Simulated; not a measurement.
**CH₈B₂Si: one molecule under many settings**

How do the results and run time of CH₈B₂Si respond when the settings are drawn wide?

Method: the settings change from run to run; program: unnamed code, Gaussian basis.

### Step 1. The geometry

An earlier PBE0-D4 in a triple-zeta def2 set relaxation fixed the geometry.

12 atoms, charge 0, spin multiplicity 1.

Atoms are counted from 1 here; the program's logs count them from 0.

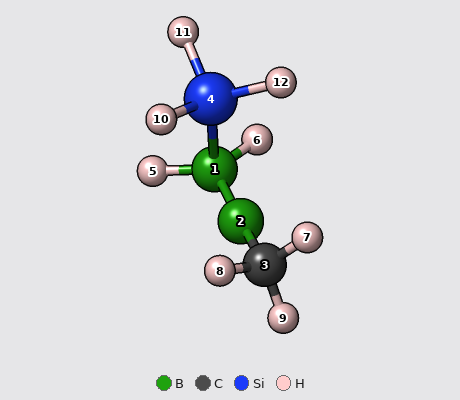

The structure; boron green, carbon dark grey, silicon blue, hydrogen pink; atoms are numbered from 1 in the order of the file.

### Step 2. B97/def2-TZVPD

Options: density fitting with def2-universal-jkfit.

The input, in.yaml:

```yaml
crystal:
  periodic: [false, false, false]
  atoms:
    - {symbol: B, position_ang: [0.148051, 1.496220, -0.277129]}
    - {symbol: B, position_ang: [-0.372559, 0.454909, 0.729793]}
    - {symbol: C, position_ang: [-0.805778, -0.710452, 1.605657]}
    - {symbol: Si, position_ang: [0.676365, -0.258729, -1.344038]}
    - {symbol: H, position_ang: [1.230217, 1.988964, -0.085408]}
    - {symbol: H, position_ang: [-0.618663, 2.019559, -1.043101]}
    - {symbol: H, position_ang: [-1.418509, -1.417757, 1.036479]}
    - {symbol: H, position_ang: [0.082616, -1.257213, 1.943647]}
    - {symbol: H, position_ang: [-1.365943, -0.383600, 2.484673]}
    - {symbol: H, position_ang: [1.651529, -1.166370, -0.671442]}
    - {symbol: H, position_ang: [1.334283, 0.291330, -2.558110]}
    - {symbol: H, position_ang: [-0.464606, -1.111961, -1.787021]}
basis:
  gaussian: {orbitals: def2-TZVPD, fitting: {mean_field: def2-universal-jkfit}}
hamiltonian: {xc: {name: B97}}
output: {forces: true}
```

Started as:

```bash
dft run in.yaml --threads 2 --pin off --events-out ev --progress --plain --max-ram 4352MiB
```

Standard output, cut to the lines that bear on the results:

```text
Functional definition: B97
  name "B97"
  cite "Becke, J. Chem. Phys. 107, 8554 (1997) doi:10.1063/1.475007"
[...]
      + integral(e_c_pw_opposite_spin*poly(b97_u_opposite, cos0, cos1, cos2))
497 factors; integrals over basis functions are off by at most 6.1e-1 eV
[...]
mean field -10395.65115965 eV, -382.0331336916 hartree, gradient 2.3e-5 eV, S^2 0.000000; 0 other end points of the search recorded, 0 dependent functions left out
[...]
reference -10395.65119626 eV, -382.0331350370 hartree; 19, 19 occupied and 207, 207 virtual orbitals, 497 factors
Total energy: -10395.65119626 eV, -382.0331350370 hartree
Atom 0 at     0.148051     1.496220    -0.277129 Å, force    -0.009726     0.172419     0.026665 eV/Å
Atom 1 at    -0.372559     0.454909     0.729793 Å, force     0.002549     0.120968    -0.012261 eV/Å
Atom 2 at    -0.805778    -0.710452     1.605657 Å, force    -0.033000    -0.070370     0.062697 eV/Å
Atom 3 at     0.676365    -0.258729    -1.344038 Å, force     0.074710    -0.162564    -0.149559 eV/Å
Atom 4 at     1.230217     1.988964    -0.085408 Å, force    -0.022039     0.018916    -0.002890 eV/Å
Atom 5 at    -0.618663     2.019559    -1.043101 Å, force     0.014665     0.015235     0.017932 eV/Å
Atom 6 at    -1.418509    -1.417757     1.036479 Å, force    -0.039412    -0.050174    -0.007979 eV/Å
Atom 7 at     0.082616    -1.257213     1.943647 Å, force     0.032684    -0.041614     0.033514 eV/Å
Atom 8 at    -1.365943    -0.383600     2.484673 Å, force    -0.030932     0.004056     0.052608 eV/Å
Atom 9 at     1.651529    -1.166370    -0.671442 Å, force    -0.001532     0.004749    -0.015900 eV/Å
Atom 10 at     1.334283     0.291330    -2.558110 Å, force    -0.002250    -0.015611     0.002456 eV/Å
Atom 11 at    -0.464606    -1.111961    -1.787021 Å, force     0.014282     0.003992    -0.007284 eV/Å
Dipole moment:    -0.207530    -0.388663     0.417820 e Å
```

Wall time 9 s (2 threads of Intel Xeon at 2.70GHz, shared host).

Largest force 0.233 eV/Å, dipole 2.92 D.

### Step 3. B97/6-31G

Set apart from the defaults: charge +1, multiplicity 2, atoms shaken by 0.08 Å.

The input, in.yaml:

```yaml
crystal:
  periodic: [false, false, false]
  atoms:
    - {symbol: B, position_ang: [0.182595, 1.443354, -0.219065]}
    - {symbol: B, position_ang: [-0.401928, 0.396273, 0.658904]}
    - {symbol: C, position_ang: [-0.744468, -0.675316, 1.694835]}
    - {symbol: Si, position_ang: [0.661003, -0.275411, -1.378597]}
    - {symbol: H, position_ang: [1.246740, 2.048672, 0.027315]}
    - {symbol: H, position_ang: [-0.588242, 1.916929, -1.052826]}
    - {symbol: H, position_ang: [-1.352817, -1.459886, 1.133034]}
    - {symbol: H, position_ang: [-0.011068, -1.365705, 1.901589]}
    - {symbol: H, position_ang: [-1.479098, -0.375423, 2.537242]}
    - {symbol: H, position_ang: [1.732038, -1.123526, -0.704701]}
    - {symbol: H, position_ang: [1.464679, 0.326726, -2.559313]}
    - {symbol: H, position_ang: [-0.436402, -1.285950, -1.672559]}
basis:
  gaussian: {orbitals: 6-31G}
total_charge: 1
magnetization: {spin_polarized: true, initial_magnetization: 1}
hamiltonian: {xc: {name: B97}}
output: {forces: true}
```

Launched as before.

Standard output, cut to the lines that bear on the results:

```text
Functional definition: B97
  name "B97"
  cite "Becke, J. Chem. Phys. 107, 8554 (1997) doi:10.1063/1.475007"
[...]
      + integral(e_c_pw_opposite_spin*poly(b97_u_opposite, cos0, cos1, cos2))
775 factors; integrals over basis functions are off by at most 2.0e-4 eV
[...]
mean field -10382.61622761 eV, -381.5541087747 hartree, gradient 5.7e-5 eV, S^2 0.752777; 2 other end points of the search recorded, 0 dependent functions left out
[...]
reference -10382.61624919 eV, -381.5541095676 hartree; 19, 18 occupied and 37, 38 virtual orbitals, 775 factors
Total energy: -10382.61624919 eV, -381.5541095676 hartree
Atom 0 at     0.182595     1.443354    -0.219065 Å, force     1.195299     4.699952    -2.632552 eV/Å
Atom 1 at    -0.401928     0.396273     0.658904 Å, force    -0.680640    -3.797976     4.134704 eV/Å
Atom 2 at    -0.744468    -0.675316     1.694835 Å, force    -4.386070     1.239340    -1.653941 eV/Å
Atom 3 at     0.661003    -0.275411    -1.378597 Å, force     1.748653    -2.459127    -1.656884 eV/Å
Atom 4 at     1.246740     2.048672     0.027315 Å, force    -1.066769    -0.603789    -0.118036 eV/Å
Atom 5 at    -0.588242     1.916929    -1.052826 Å, force     0.517581     0.159367     0.368235 eV/Å
Atom 6 at    -1.352817    -1.459886     1.133034 Å, force    -0.404041     0.775319    -0.003964 eV/Å
Atom 7 at    -0.011068    -1.365705     1.901589 Å, force     2.815475    -1.032316     1.577244 eV/Å
Atom 8 at    -1.479098    -0.375423     2.537242 Å, force     1.572387    -0.297461    -0.910202 eV/Å
Atom 9 at     1.732038    -1.123526    -0.704701 Å, force    -0.318887     0.376173     0.366064 eV/Å
Atom 10 at     1.464679     0.326726    -2.559313 Å, force    -0.925320     0.213737     0.576487 eV/Å
Atom 11 at    -0.436402    -1.285950    -1.672559 Å, force    -0.067668     0.726781    -0.047155 eV/Å
Dipole moment:    -0.254720    -0.102948     0.178828 e Å
```

It took 7.5 s on 2 threads of Intel Xeon at 2.70GHz, shared host.

Largest force 5.655 eV/Å, ⟨S²⟩ 0.753.

### Step 4. BHLYP/ANO-RCC-VTZP

Set apart from the defaults: atoms shaken by 0.08 Å, density fitting with def2-universal-jkfit, high accuracy.

The input, in.yaml:

```yaml
crystal:
  periodic: [false, false, false]
  atoms:
    - {symbol: B, position_ang: [0.255189, 1.480052, -0.169759]}
    - {symbol: B, position_ang: [-0.544038, 0.435873, 0.890480]}
    - {symbol: C, position_ang: [-0.639425, -0.711466, 1.617338]}
    - {symbol: Si, position_ang: [0.589703, -0.252052, -1.305403]}
    - {symbol: H, position_ang: [1.206780, 1.953684, -0.062050]}
    - {symbol: H, position_ang: [-0.605982, 2.184633, -0.977757]}
    - {symbol: H, position_ang: [-1.363525, -1.363261, 1.069391]}
    - {symbol: H, position_ang: [-0.019873, -1.235890, 1.887030]}
    - {symbol: H, position_ang: [-1.248576, -0.449457, 2.555427]}
    - {symbol: H, position_ang: [1.789427, -1.120603, -0.553804]}
    - {symbol: H, position_ang: [1.556596, 0.434691, -2.609371]}
    - {symbol: H, position_ang: [-0.314623, -1.033036, -1.810607]}
basis:
  gaussian: {orbitals: ANO-RCC-VTZP, fitting: {mean_field: def2-universal-jkfit}}
hamiltonian: {xc: {name: BHLYP}}
accuracy: high
output: {forces: true}
```

Launched as before.

Standard output, cut to the lines that bear on the results:

```text
Functional definition: BHLYP
  name "BHLYP"
  cite "Becke, J. Chem. Phys. 98, 1372 (1993) doi:10.1063/1.464304"
  cite "Becke, Phys. Rev. A 38, 3098 (1988) doi:10.1103/PhysRevA.38.3098"
  cite "Lee, Yang & Parr, Phys. Rev. B 37, 785 (1988) doi:10.1103/PhysRevB.37.785"
[...]
497 factors; integrals over basis functions are off by at most 9.3e-1 eV
[...]
mean field -10408.94085866 eV, -382.5215211222 hartree, gradient 3.7e-8 eV, S^2 0.000000; 0 other end points of the search recorded, 0 dependent functions left out
[...]
reference -10408.94089757 eV, -382.5215225522 hartree; 19, 19 occupied and 217, 217 virtual orbitals, 497 factors
Total energy: -10408.94089757 eV, -382.5215225522 hartree
Relativity: scalar
Atom 0 at     0.255189     1.480052    -0.169759 Å, force    -7.436029    -1.551973    -1.213118 eV/Å
Atom 1 at    -0.544038     0.435873     0.890480 Å, force     4.008009     6.230216    -4.396411 eV/Å
Atom 2 at    -0.639425    -0.711466     1.617338 Å, force   -15.160233     4.184599    -0.197853 eV/Å
Atom 3 at     0.589703    -0.252052    -1.305403 Å, force     7.581331     3.477137     0.704702 eV/Å
Atom 4 at     1.206780     1.953684    -0.062050 Å, force     3.430169     1.464328     0.926189 eV/Å
Atom 5 at    -0.605982     2.184633    -0.977757 Å, force     1.508135    -1.355138     1.409040 eV/Å
Atom 6 at    -1.363525    -1.363261     1.069391 Å, force     0.342571     0.326770     0.189586 eV/Å
Atom 7 at    -0.019873    -1.235890     1.887030 Å, force    12.053979    -9.126131     4.473199 eV/Å
Atom 8 at    -1.248576    -0.449457     2.555427 Å, force     0.764213    -0.309753    -1.099879 eV/Å
Atom 9 at     1.789427    -1.120603    -0.553804 Å, force    -1.815294     0.787636    -0.960286 eV/Å
Atom 10 at     1.556596     0.434691    -2.609371 Å, force    -1.752047    -1.170156     1.928559 eV/Å
Atom 11 at    -0.314623    -1.033036    -1.810607 Å, force    -3.524805    -2.957532    -1.763728 eV/Å
Dipole moment:    -0.571537    -0.581960     0.701410 e Å
```

It took 15 s on 2 threads of Intel Xeon at 2.70GHz, shared host; peak memory 0.52 GiB.

Largest force 15.767 eV/Å, dipole 5.17 D.

[end of part 1 of 2]
